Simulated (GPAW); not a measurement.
# BeSe (F-43m): refractive index against wavelength

The refractive index of BeSe (F-43m) below the direct gap (4.50 eV on the mesh) is read from one computed spectrum, n = √(Re ε).

Symmetry: F-43m, No. 216, cubic system. Conventional cell: a = 5.070 Å, b = 5.070 Å, c = 5.070 Å, α = 90.00°, β = 90.00°, γ = 90.00°. Around Se on site c lie 4 Be at 2.20 Å. Be on site a is surrounded by 4 Se at 2.20 Å.

Method: GPAW 26.7.0, LDA, RPA, k-mesh 16×16×16, local fields up to 50 eV, Lorentzian half width 0.1 eV.

Launch of the response step: `OMP_NUM_THREADS=1 python df.py`. The run took 55 s, its band step included, on 1 thread of Arm Neoverse V1 (shared host).

| wavelength (nm) | photon energy E (eV) | n |
| --- | --- | --- |
| 1064 | 1.165 | 2.4376 |
| 850 | 1.459 | 2.4557 |
| 700 | 1.771 | ? |
| 633 | 1.959 | 2.4983 |
| 532 | 2.331 | 2.5414 |
| 450 | 2.755 | 2.6060 |
| 405 | 3.061 | 2.6657 |

In the single-oscillator model n² − 1 = E₀E_d/(E₀² − E²), so 1/(n² − 1) = E₀/E_d − E²/(E₀E_d) is linear in E².

Working, on the rows shown:

| x = E² (eV²) | y = 1/(n² − 1) |
| --- | --- |
| 1.35784 | 0.202352 |
| 2.12762 | 0.198789 |
| 3.83641 | 0.190785 |
| 5.43137 | 0.183193 |
| 7.59115 | 0.172675 |
| 9.37179 | 0.163775 |

Means: x̄ = 4.9527, ȳ = 0.18526. Σ(x − x̄)(y − ȳ) = -0.235, Σ(x − x̄)² = 48.87. Slope = -0.235 / 48.87 = -0.004808; intercept = ȳ − slope · x̄ = 0.20907. Turned back into n, the line misses the rows shown by at most 0.0017.

**Question.** Predict the last column of the withheld row from the fit.

**Answer.** At x = 3.1372 the line gives y = 0.19399, that is 2.4809. The run gave 2.4804, so the interpolation is off by 0.0005, 0.2 % of the range in the table.

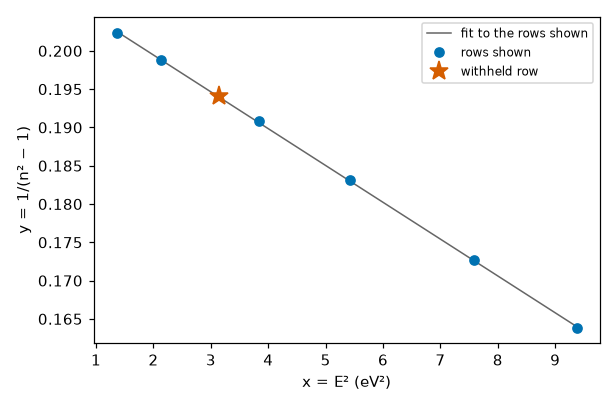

Refitted with all rows, the slope is -0.004811 and the intercept 0.2091. These give E₀ = √(intercept/−slope) = 6.59 eV and E_d = E₀/intercept = 31.5 eV; E₀ is 1.5 times the direct gap. The electronic limit at long wavelengths, without lattice vibrations, is n = √(1 + 1/intercept) = 2.405. The cell comes from an older database entry, whose edges can be off by a per cent or so. Excitons are left out; LDA gaps are as a rule too small. The values come from a sum over the points of one k-mesh and carry its error, which grows as the direct gap shrinks. The local-field cutoff holds few shells of reciprocal vectors for this small cell, so ε∞ can read a few per cent high. Spin-orbit coupling is left out.
